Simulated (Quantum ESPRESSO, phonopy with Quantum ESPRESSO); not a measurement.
# Grüneisen parameters and expansion of AlAs (F-43m), part 5 of 8

Which modes of AlAs drive its thermal expansion?

Experimental results on record:
- heat capacity C_P per formula unit 45.8 J/mol/K and bulk modulus 77 GPa near room temperature (given in “High-Throughput Prediction of Finite-Temperature Properties using the Quasi-Harmonic Approximation”, 2016, arXiv:1603.06924)

Quantum ESPRESSO 7.5; DFT LDA, scalar-relativistic, plane waves, PseudoDojo norm-conserving pseudopotentials.

So far. Step 4 (Self-consistent run): On a basis chosen for the relaxed cell the pressure is -0.063 GPa, small enough for phonons. Step 5 (Born charges and dielectric tensor): The Born charges sum to zero within 0.085 e; the rest is removed before use. Acoustic frequencies in this log differ from zero by the error of the sum rule, which ph.x does not impose.

**6. Forces on a displaced cell**

System of this step: AlAs. It takes space group Cm (No. 8, monoclinic). Conventional cell: a = 13.773 Å, b = 7.952 Å, c = 7.952 Å, α = 90.00°, β = 125.26°, γ = 90.00°. Nearest to Al lie 4 As at 2.43 to 2.45 Å. Nearest to Al lie 4 As at 2.42 to 2.43 Å. Al has 4 As at 2.43 Å nearest. Nearest to Al lie 4 As at 2.43 Å. Nearest to Al lie 4 As at 2.43 Å. Farther neighbours are not listed.

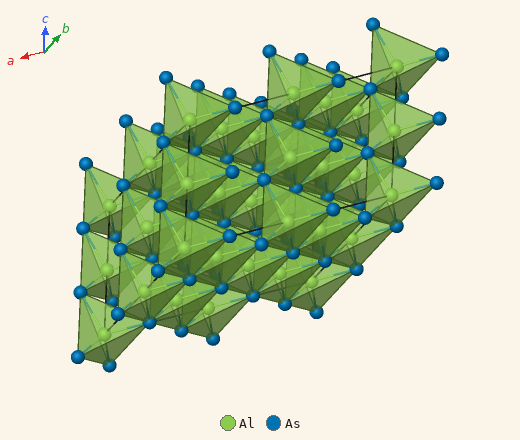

The cell of this step (aluminium green, arsenic blue). Some periodic images of atoms are drawn too.

disp-00002.in reads:

```
&control
   calculation = 'scf'
   prefix = 'x'
   outdir = './tmp'
   pseudo_dir = './pseudo'
   tprnfor = .true.
   disk_io = 'none'
/
&system
   ibrav = 0
   nat = 16
   ntyp = 2
   ecutwfc = 80.0
   occupations = 'fixed'
   nbnd = 74
/
&electrons
   conv_thr = 1.0d-11
   mixing_beta = 0.7
   electron_maxstep = 100
/
ATOMIC_SPECIES
 Al     26.9815  Al.upf
 As     74.9216  As.upf
CELL_PARAMETERS angstrom
     0.000000000    5.622656168    5.622656168
     5.622656168    0.000000000    5.622656168
     5.622656168    5.622656168    0.000000000
ATOMIC_POSITIONS crystal
 Al     0.000000000   0.000000000   0.000000000
 Al     0.500000000   0.000000000   0.000000000
 Al     0.000000000   0.500000000   0.000000000
 Al     0.500000000   0.500000000   0.000000000
 Al     0.000000000   0.000000000   0.500000000
 Al     0.500000000   0.000000000   0.500000000
 Al     0.000000000   0.500000000   0.500000000
 Al     0.500000000   0.500000000   0.500000000
 As     0.127515205   0.125000000   0.125000000
 As     0.625000000   0.125000000   0.125000000
 As     0.125000000   0.625000000   0.125000000
 As     0.625000000   0.625000000   0.125000000
 As     0.125000000   0.125000000   0.625000000
 As     0.625000000   0.125000000   0.625000000
 As     0.125000000   0.625000000   0.625000000
 As     0.625000000   0.625000000   0.625000000
K_POINTS automatic
 3 3 3 0 0 0
```

Launch:

```bash
$ OMP_NUM_THREADS=1 mpirun -n 4 pw.x -nk 4 -in disp-00002.in > disp-00002.out
```

The program printed:

```text
[banner, memory and clock lines left out]
Program PWSCF v.7.5

     Message from routine setup:
     using ibrav=0 with symmetry is DISCOURAGED, use correct ibrav instead

     G-vector sticks info

     bravais-lattice index     =            0
     lattice parameter (alat)  =      15.0264  a.u.
     unit-cell volume          =    2399.1156 (a.u.)^3
     number of atoms/cell      =           16
     number of atomic types    =            2
     number of electrons       =       144.00
     number of Kohn-Sham states=           74
     kinetic-energy cutoff     =      80.0000  Ry
     charge density cutoff     =     320.0000  Ry
     scf convergence threshold =      1.0E-11
     mixing beta               =       0.7000
     number of iterations used =            8  plain     mixing
     Exchange-correlation= SLA  PW   NOGX NOGC
                           (   1   4   0   0   0   0   0)

     celldm(1)=  15.026415  celldm(2)=   0.000000  celldm(3)=   0.000000
     celldm(4)=   0.000000  celldm(5)=   0.000000  celldm(6)=   0.000000

     crystal axes: (cart. coord. in units of alat)
               a(1) = (   0.000000   0.707107   0.707107 )
               a(2) = (   0.707107   0.000000   0.707107 )
               a(3) = (   0.707107   0.707107   0.000000 )

     reciprocal axes: (cart. coord. in units 2 pi/alat)
               b(1) = ( -0.707107  0.707107  0.707107 )
               b(2) = (  0.707107 -0.707107  0.707107 )
               b(3) = (  0.707107  0.707107 -0.707107 )

     PseudoPot. # 1 for Al read from file:
     ./pseudo/Al.upf
     Pseudo is Norm-conserving + core correction, Zval =  3.0
     Using radial grid of 1854 points,  6 beta functions with:
                l(1) =   0
                l(2) =   0
                l(3) =   1
                l(4) =   1
                l(5) =   2
                l(6) =   2

     PseudoPot. # 2 for As read from file:
     ./pseudo/As.upf
     Pseudo is Norm-conserving + core correction, Zval = 15.0
     Using radial grid of 1326 points,  6 beta functions with:
                l(1) =   0
                l(2) =   0
                l(3) =   1
                l(4) =   1
                l(5) =   2
                l(6) =   2

     atomic species   valence    mass     pseudopotential
     Al                3.00    26.98150     Al( 1.00)
     As               15.00    74.92160     As( 1.00)

      2 Sym. Ops. (no inversion) found

   Cartesian axes

     site n.     atom                  positions (alat units)
         1        Al     tau(   1) = (   0.0000000   0.0000000   0.0000000  )
         2        Al     tau(   2) = (   0.0000000   0.3535534   0.3535534  )
         3        Al     tau(   3) = (   0.3535534   0.0000000   0.3535534  )
         4        Al     tau(   4) = (   0.3535534   0.3535534   0.7071068  )
         5        Al     tau(   5) = (   0.3535534   0.3535534   0.0000000  )
         6        Al     tau(   6) = (   0.3535534   0.7071068   0.3535534  )
         7        Al     tau(   7) = (   0.7071068   0.3535534   0.3535534  )
         8        Al     tau(   8) = (   0.7071068   0.7071068   0.7071068  )
         9        As     tau(   9) = (   0.1767767   0.1785552   0.1785552  )
        10        As     tau(  10) = (   0.1767767   0.5303301   0.5303301  )
        11        As     tau(  11) = (   0.5303301   0.1767767   0.5303301  )
        12        As     tau(  12) = (   0.5303301   0.5303301   0.8838835  )
        13        As     tau(  13) = (   0.5303301   0.5303301   0.1767767  )
        14        As     tau(  14) = (   0.5303301   0.8838835   0.5303301  )
        15        As     tau(  15) = (   0.8838835   0.5303301   0.5303301  )
        16        As     tau(  16) = (   0.8838835   0.8838835   0.8838835  )

     number of k points=    10
                       cart. coord. in units 2pi/alat
        k(    1) = (   0.0000000   0.0000000   0.0000000), wk =   0.0740741
        k(    2) = (   0.2357023   0.2357023  -0.2357023), wk =   0.2962963
        k(    3) = (   0.4714045   0.0000000  -0.0000000), wk =   0.1481481
        k(    4) = (  -0.0000000  -0.4714045   0.4714045), wk =   0.1481481
        k(    5) = (  -0.2357023   0.2357023   0.2357023), wk =   0.1481481
        k(    6) = (   0.2357023   0.2357023   0.2357023), wk =   0.1481481
        k(    7) = (   0.0000000   0.4714045  -0.0000000), wk =   0.2962963
        k(    8) = (   0.0000000  -0.4714045  -0.4714045), wk =   0.1481481
        k(    9) = (  -0.4714045   0.0000000  -0.4714045), wk =   0.2962963
        k(   10) = (   0.4714045   0.0000000  -0.4714045), wk =   0.2962963

     Dense  grid:   232353 G-vectors     FFT dimensions: (  90,  90,  90)

     Initial potential from superposition of free atoms

     starting charge     143.9808, renormalised to     144.0000
     Starting wfcs are  104 randomized atomic wfcs

     per-process dynamical memory:   384.3 Mb

     Self-consistent Calculation

     iteration #  1     ecut=    80.00 Ry     beta= 0.70
     Davidson diagonalization with overlap
     ethr =  1.00E-02,  avg # of iterations =  3.4

     Threshold (ethr) on eigenvalues was too large:
     Diagonalizing with lowered threshold

     Davidson diagonalization with overlap
     ethr =  3.51E-04,  avg # of iterations =  2.0

     total energy              =   -1733.85464060 Ry
     estimated scf accuracy    <       0.53364529 Ry

     iteration #  2     ecut=    80.00 Ry     beta= 0.70
     Davidson diagonalization with overlap
     ethr =  3.71E-04,  avg # of iterations =  3.0

     total energy              =   -1733.93961836 Ry
     estimated scf accuracy    <       0.04642401 Ry

     iteration #  3     ecut=    80.00 Ry     beta= 0.70
     Davidson diagonalization with overlap
     ethr =  3.22E-05,  avg # of iterations =  9.8

     total energy              =   -1733.94749963 Ry
     estimated scf accuracy    <       0.00165403 Ry

     iteration #  4     ecut=    80.00 Ry     beta= 0.70
     Davidson diagonalization with overlap
     ethr =  1.15E-06,  avg # of iterations =  8.8

     total energy              =   -1733.94790546 Ry
     estimated scf accuracy    <       0.00060508 Ry

     iteration #  5     ecut=    80.00 Ry     beta= 0.70
     Davidson diagonalization with overlap
     ethr =  4.20E-07,  avg # of iterations =  2.5

     total energy              =   -1733.94797730 Ry
     estimated scf accuracy    <       0.00010850 Ry

     iteration #  6     ecut=    80.00 Ry     beta= 0.70
     Davidson diagonalization with overlap
     ethr =  7.53E-08,  avg # of iterations =  4.1

     total energy              =   -1733.94800661 Ry
     estimated scf accuracy    <       0.00003926 Ry

     iteration #  7     ecut=    80.00 Ry     beta= 0.70
     Davidson diagonalization with overlap
     ethr =  2.73E-08,  avg # of iterations =  2.0

     total energy              =   -1733.94801032 Ry
     estimated scf accuracy    <       0.00000339 Ry

     iteration #  8     ecut=    80.00 Ry     beta= 0.70
     Davidson diagonalization with overlap
     ethr =  2.36E-09,  avg # of iterations =  4.0

     total energy              =   -1733.94801107 Ry
     estimated scf accuracy    <       0.00000015 Ry

     iteration #  9     ecut=    80.00 Ry     beta= 0.70
     Davidson diagonalization with overlap
     ethr =  1.06E-10,  avg # of iterations =  4.7

     total energy              =   -1733.94801115 Ry
     estimated scf accuracy    <       0.00000004 Ry

     iteration # 10     ecut=    80.00 Ry     beta= 0.70
     Davidson diagonalization with overlap
     ethr =  2.96E-11,  avg # of iterations =  2.0

     total energy              =   -1733.94801115 Ry
     estimated scf accuracy    <          9.3E-09 Ry

     iteration # 11     ecut=    80.00 Ry     beta= 0.70
     Davidson diagonalization with overlap
     ethr =  6.43E-12,  avg # of iterations =  4.0

     total energy              =   -1733.94801115 Ry
     estimated scf accuracy    <          6.2E-10 Ry

     iteration # 12     ecut=    80.00 Ry     beta= 0.70
     Davidson diagonalization with overlap
     ethr =  4.31E-13,  avg # of iterations =  2.7

     total energy              =   -1733.94801116 Ry
     estimated scf accuracy    <          7.4E-11 Ry

     iteration # 13     ecut=    80.00 Ry     beta= 0.70
     Davidson diagonalization with overlap
     ethr =  1.00E-13,  avg # of iterations =  2.9

     End of self-consistent calculation

          k = 0.0000 0.0000 0.0000 ( 29003 PWs)   bands (ev):

   -28.0889 -28.0887 -28.0886 -28.0884 -28.0881 -28.0876 -28.0872 -28.0861
   -28.0856 -28.0856 -28.0855 -28.0854 -28.0853 -28.0852 -28.0851 -28.0851
   -28.0845 -28.0835 -28.0831 -28.0824 -28.0822 -28.0822 -28.0822 -28.0818
   -28.0760 -28.0759 -28.0757 -28.0756 -28.0734 -28.0733 -28.0729 -28.0729
   -28.0729 -28.0729 -28.0726 -28.0725 -28.0704 -28.0703 -28.0700 -28.0698
    -5.5528  -4.1037  -4.1016  -4.1016  -4.0997  -3.5425  -3.5424  -3.5423
     0.7920   0.7974   0.7975   0.8026   0.9592   0.9643   0.9698   4.2540
     4.2599   4.2602   4.2603   4.2606   4.2665   5.6264   5.6383   5.6407
     5.6411   5.6411   5.6415   5.6440   5.6556   6.4716   6.4784   6.4855
     7.7937   7.7938

          k = 0.2357 0.2357-0.2357 ( 29033 PWs)   bands (ev):

   -28.0886 -28.0885 -28.0885 -28.0883 -28.0881 -28.0878 -28.0871 -28.0860
   -28.0856 -28.0856 -28.0855 -28.0854 -28.0853 -28.0852 -28.0851 -28.0850
   -28.0846 -28.0836 -28.0828 -28.0825 -28.0824 -28.0823 -28.0823 -28.0821
   -28.0760 -28.0759 -28.0758 -28.0756 -28.0733 -28.0732 -28.0731 -28.0730
   -28.0728 -28.0728 -28.0727 -28.0726 -28.0703 -28.0702 -28.0701 -28.0700
    -5.2795  -4.5865  -3.9967  -3.9935  -3.9905  -3.7235  -3.7203  -3.7170
     1.1109   1.1179   1.1242   1.3080   1.3152   1.3230   1.8973   3.6057
[...]
8.4709   8.7943

          k = 0.4714 0.0000-0.0000 ( 28990 PWs)   bands (ev):

[...]
8.3786   9.4045

          k =-0.0000-0.4714 0.4714 ( 28984 PWs)   bands (ev):

[...]
8.9919   9.5121

          k =-0.2357 0.2357 0.2357 ( 29033 PWs)   bands (ev):

[...]
8.4734   8.7970

          k = 0.2357 0.2357 0.2357 ( 29033 PWs)   bands (ev):

[...]
8.4700   8.4728

          k = 0.0000 0.4714-0.0000 ( 28990 PWs)   bands (ev):

[...]
8.3786   9.4045

          k = 0.0000-0.4714-0.4714 ( 28984 PWs)   bands (ev):

[...]
8.9921   9.5125

          k =-0.4714 0.0000-0.4714 ( 28984 PWs)   bands (ev):

[...]
8.9885   9.5093

          k = 0.4714 0.0000-0.4714 ( 28984 PWs)   bands (ev):

[...]
-28.0856 -28.0855 -28.0854 -28.0853 -28.0853 -28.0852 -28.0851 -28.0851
   -28.0848 -28.0837 -28.0829 -28.0825 -28.0824 -28.0824 -28.0823 -28.0821
   -28.0760 -28.0758 -28.0757 -28.0756 -28.0732 -28.0731 -28.0730 -28.0730
   -28.0729 -28.0729 -28.0727 -28.0727 -28.0703 -28.0702 -28.0701 -28.0700
    -4.8579  -4.6258  -4.6186  -4.0528  -4.0483  -3.6830  -3.6810  -3.6792
     1.2755   1.2830   1.3504   1.7652   1.7751   2.5594   2.5674   2.8526
     3.1037   3.2155   3.2178   3.6817   3.6887   4.3969   4.4012   4.7504
     4.7820   4.7903   4.9154   5.0074   5.0149   5.2215   5.2317   6.1396
     8.9955   9.5135

     highest occupied, lowest unoccupied level (ev):     6.4855    7.7937

!    total energy              =   -1733.94801116 Ry
     estimated scf accuracy    <          7.4E-12 Ry

     The total energy is the sum of the following terms:
     one-electron contribution =   -1075.88803249 Ry
     hartree contribution      =     596.14630432 Ry
     xc contribution           =    -392.09213555 Ry
     ewald contribution        =    -862.11414744 Ry

     convergence has been achieved in  13 iterations

     Forces acting on atoms (cartesian axes, Ry/au):

     atom    1 type  1   force =     0.00190210    0.00224879    0.00224879
     atom    2 type  1   force =    -0.00207724    0.00237910    0.00237910
     atom    3 type  1   force =    -0.00001490    0.00033506    0.00031568
     atom    4 type  1   force =    -0.00000131   -0.00005307   -0.00005365
     atom    5 type  1   force =    -0.00001490    0.00031568    0.00033506
     atom    6 type  1   force =    -0.00000131   -0.00005365   -0.00005307
     atom    7 type  1   force =    -0.00005926    0.00000610    0.00000610
     atom    8 type  1   force =     0.00006029    0.00000674    0.00000674
     atom    9 type  2   force =     0.00020517   -0.00578550   -0.00578550
     atom   10 type  2   force =    -0.00000136    0.00050139    0.00050139
     atom   11 type  2   force =     0.00028987   -0.00012694    0.00020714
     atom   12 type  2   force =    -0.00028705    0.00021112   -0.00012723
     atom   13 type  2   force =     0.00028987    0.00020714   -0.00012694
     atom   14 type  2   force =    -0.00028705   -0.00012723    0.00021112
     atom   15 type  2   force =    -0.00000138   -0.00007974   -0.00007974
     atom   16 type  2   force =    -0.00000154    0.00001500    0.00001500

     Total force =     0.009894     Total SCF correction =     0.000018
     Message from routine punch:
     Nothing written, as per user request (disk_io='none')
```

It took 5 min on 4 MPI ranks of Arm Neoverse V1, shared host.

This step gave:

```yaml
gap_on_the_k_mesh: 1.308 eV
```

Force by atom:

| atom | x (eV/Å) | y (eV/Å) | z (eV/Å) | size |
| --- | --- | --- | --- | --- |
| Al1 | 0.049 | 0.058 | 0.058 | 0.095 |
| Al2 | -0.053 | 0.061 | 0.061 | 0.102 |
| Al3 | 0.000 | 0.009 | 0.008 | 0.012 |
| Al4 | 0.000 | -0.001 | -0.001 | 0.002 |
| Al5 | 0.000 | 0.008 | 0.009 | 0.012 |
| Al6 | 0.000 | -0.001 | -0.001 | 0.002 |
| Al7 | -0.002 | 0.000 | 0.000 | 0.002 |
| Al8 | 0.002 | 0.000 | 0.000 | 0.002 |
| As9 | 0.005 | -0.149 | -0.149 | 0.210 |
| As10 | 0.000 | 0.013 | 0.013 | 0.018 |
| As11 | 0.007 | -0.003 | 0.005 | 0.010 |
| As12 | -0.007 | 0.005 | -0.003 | 0.010 |
| As13 | 0.007 | 0.005 | -0.003 | 0.010 |
| As14 | -0.007 | -0.003 | 0.005 | 0.010 |
| As15 | 0.000 | -0.002 | -0.002 | 0.003 |
| As16 | 0.000 | 0.000 | 0.000 | 0.001 |

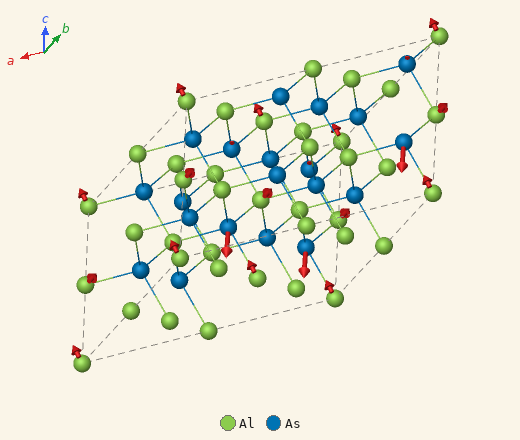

Force as arrows, the longest 0.210 eV/Å. Bonds to atoms that aren't drawn are left out. Some periodic images of atoms are drawn too.

**7. Forces on a displaced cell**

One atom (for the harmonic constants) or a pair of atoms (for the cubic ones) is moved by a few hundredths of an ångström; the forces on all atoms give a column of force constants. The threshold is tight because the forces are small.

disp-00001.in, as its differences from disp-00002.in of step 6:

```diff
@@ -29,3 +29,3 @@
 ATOMIC_POSITIONS crystal
- Al     0.000000000   0.000000000   0.000000000
+ Al     0.002515205   0.000000000   0.000000000
  Al     0.500000000   0.000000000   0.000000000
@@ -37,3 +37,3 @@
  Al     0.500000000   0.500000000   0.500000000
- As     0.127515205   0.125000000   0.125000000
+ As     0.125000000   0.125000000   0.125000000
  As     0.625000000   0.125000000   0.125000000
```

Launch:

```bash
$ OMP_NUM_THREADS=1 mpirun -n 4 pw.x -nk 4 -in disp-00001.in > disp-00001.out
```

The program printed:

```text
[banner, memory and clock lines left out]
Program PWSCF v.7.5

     Message from routine setup:
     using ibrav=0 with symmetry is DISCOURAGED, use correct ibrav instead

     G-vector sticks info

     bravais-lattice index     =            0
     lattice parameter (alat)  =      15.0264  a.u.
     unit-cell volume          =    2399.1156 (a.u.)^3
     number of atoms/cell      =           16
     number of atomic types    =            2
     number of electrons       =       144.00
[...]
atom    1 type  1   force =    -0.00020428   -0.00572297   -0.00572297
     atom    2 type  1   force =     0.00000526    0.00077164    0.00077164
     atom    3 type  1   force =     0.00038060   -0.00054697    0.00039228
[...]
atom   15 type  2   force =    -0.00006090    0.00000615    0.00000615
     atom   16 type  2   force =     0.00005957    0.00000720    0.00000720

     Total force =     0.009948     Total SCF correction =     0.000004
     Message from routine punch:
     Nothing written, as per user request (disk_io='none')
[key lines of the parts left out:]
!    total energy              =   -1733.94801279 Ry
convergence has been achieved in  14 iterations
```

Run time: 5.5 min. Hardware: 4 MPI ranks; 22 min of CPU time.

At this level the gap is 1.30 eV on the k-mesh of the self-consistent run, which can miss the band edges.

**8. Phonons, V/V0 1**

This step: DFT LDA, scalar-relativistic, plane waves, PseudoDojo norm-conserving pseudopotentials (phonopy with Quantum ESPRESSO 4.10.0 / 7.5).

The job ended after 5.5 min (8 threads).

Numbers from this step:

```yaml
point_group: -43m
highest_frequency: 394.1 cm⁻¹
debye_temperature_from_the_second_moment: 499 K
lowest_frequency_on_the_path: 0 cm⁻¹
zero_point_energy: 0.08867 eV/cell
gamma_frequencies: 0, 0, 0, 359.5, 359.5, 359.5 cm⁻¹ (negative: imaginary)
```

Phonopy, LO-TO term from ph.x's tensors. The phonon branches at the labelled points (cm⁻¹):

```csv
point,branch 1,branch 2,branch 3,branch 4,branch 5,branch 6
Γ,0,0,0,360,360,394
X,95,95,213,333,333,390
U,89,139,203,336,338,376
jump to K,89,139,203,336,338,376
Γ,0,0,0,360,360,394
L,70,70,210,349,349,369
W,116,132,201,334,343,370
X,95,95,213,333,333,390
```

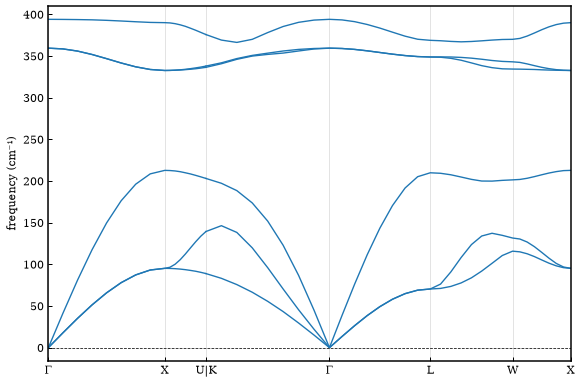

Phonon branches along the path.

Harmonic. Thermo, by row:

```csv
T (K),F_vib (meV/atom),S (J/mol-atom/K),C_V (J/mol-atom/K)
0,44.34,0,0
50,43.84,3.064,5.633
100,40.75,8.867,11.58
150,34.69,14.48,16.13
200,25.84,19.55,19.03
250,14.53,24,20.79
300,1.06,27.9,21.91
350,-14.31,31.34,22.64
400,-31.36,34.39,23.14
450,-49.9,37.14,23.5
500,-69.81,39.63,23.76
550,-90.94,41.91,23.95
600,-113.2,44,24.11
650,-136.5,45.93,24.23
700,-160.8,47.73,24.32
750,-186,49.41,24.4
800,-212,50.99,24.46
850,-238.8,52.47,24.52
900,-266.4,53.88,24.56
950,-294.6,55.2,24.6
1000,-323.6,56.47,24.63
```

The modes has structure finer than the step of the table below, so its rows give means over 20 cm⁻¹, whole bins alone (the curve runs from -10 to 416 cm⁻¹). Peaks (cm⁻¹: height): Al 346.2: 0.0871, 370.3: 0.0451; As 86.4: 0.0256, 198.9: 0.0404, 348.9: 0.0236.

Phonopy on the run's constants, 17x17x17 mesh, Gaussian sigma 3.0 cm⁻¹. Table of modes by wavenumber; means over each step; values in 1/cm⁻¹/cell:

| wavenumber (cm⁻¹) | Al | As |
| --- | --- | --- |
| 0 | 1.8e-5 | 5.3e-5 |
| 20 | 3.3e-4 | 9.2e-4 |
| 40 | 0.00131 | 0.00372 |
| 60 | 0.00402 | 0.0116 |
| 80 | 0.00813 | 0.0237 |
| 100 | 0.00590 | 0.0179 |
| 120 | 0.00340 | 0.0126 |
| 140 | 0.00235 | 0.0104 |
| 160 | 7.0e-4 | 0.00405 |
| 180 | 9.5e-4 | 0.00891 |
| 200 | 9.1e-4 | 0.0268 |
| 220 | 1.4e-5 | 0.00124 |
| 240 | 0 | 0 |
| 260 | 0 | 0 |
| 280 | 0 | 0 |
| 300 | 0 | 0 |
| 320 | 6.8e-4 | 2.2e-4 |
| 340 | 0.0576 | 0.0156 |
| 360 | 0.0301 | 0.00771 |
| 380 | 0.0300 | 0.00385 |
| 400 | 0.00348 | 6.6e-4 |

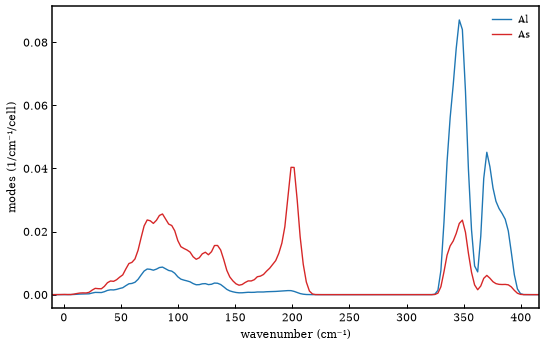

Modes, plotted against wavenumber.

No LO-TO term. Modes at Γ, with each element's share of the kinetic energy:

```
mode  frequency (cm⁻¹)  symmetry  Al %  As %
   1               0.0        T2    26    74
   2               0.0        T2    26    74
   3               0.0        T2    26    74
   4             359.5        T2    74    26
   5             359.5        T2    74    26
   6             359.5        T2    74    26
```

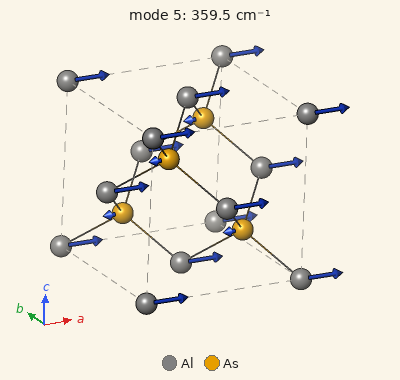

Displacement patterns of mode 5 at Γ; arrows are exaggerated. Bonds to atoms that aren't drawn are left out. Some periodic images of atoms are drawn too.

No mode is imaginary beyond numerical noise along the path.

The time given is that of the 2 pw.x runs on displaced cells behind this step.

(Part 5 of 8 ends here.)

[Logs are printed without paths, hosts, clocks, repeated set-up lines and the standing remarks that a program may print on its own settings, such as how far it seeks lower states.]

[Hosts, paths, dates, database ids (printed as entryN), source tags and the programs' standing remarks are cut or masked in the printed files.]

[A step with changed settings may run another functional than the one named; its input shows which.]

[Of the runs on displaced cells, only some may be shown.]
